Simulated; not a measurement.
# Exchange couplings of ZnCr₂Se₄

ZnCr₂Se₄ in the cubic space group Fd3̄m; a = 10.440 Å. The couplings belong to the ferromagnetic state, calculated with the PBE+U functional (a plane-wave cutoff of 420 eV and 6 × 6 × 6 k-points), with U = 3.5 eV on Cr d; the moments are 3.07 μB on Cr, counted near the atoms alone. They come from small turns of the moments, whose directions were held while everything else could respond. Energies follow E = −Σ J(ij) e(i)·e(j) over all i ≠ j (each pair enters twice) with unit vectors e; J > 0 favours parallel moments.

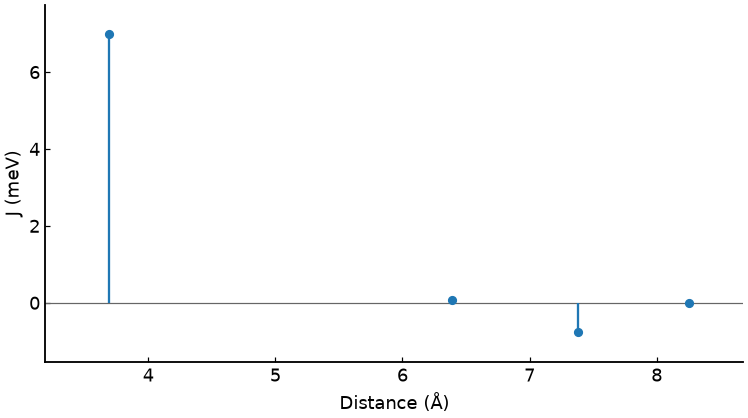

The strongest coupling, 6.98 meV, joins Cr–Cr pairs 3.69 Å apart (6 neighbours) and favours parallel moments. The next strongest, −0.72 meV at 7.38 Å, favours antiparallel moments. No pair farther apart than 7.38 Å has more than a tenth of the largest coupling. Not all pairs are satisfied: 17 % of the summed |J| works against the order that the crystal takes in this run. As a check, the couplings were set against total energies of other collinear orders: the costlier of the two lies 53.7 meV a magnetic atom above this state in self-consistent runs, and 56.9 meV by the couplings. The real crystal takes a spiral order below about 21 K (arXiv:1705.04642); these couplings favour a collinear order instead.

Run times and hardware (PBE+U, spin-polarised, ZnCr2Se4, 14 atoms, k-mesh 6×6×6, cutoff 420 eV), all on 4 threads of Arm Neoverse V1, shared host:

| run | runs | wall time |
| --- | --- | --- |
| SCF | 2 | 3.5 min each |
| SCF, exchange couplings and bands, from a saved state | 1 | 43 min |

Each time is that of one step. Some steps read the files of earlier runs, which need not all be listed here.
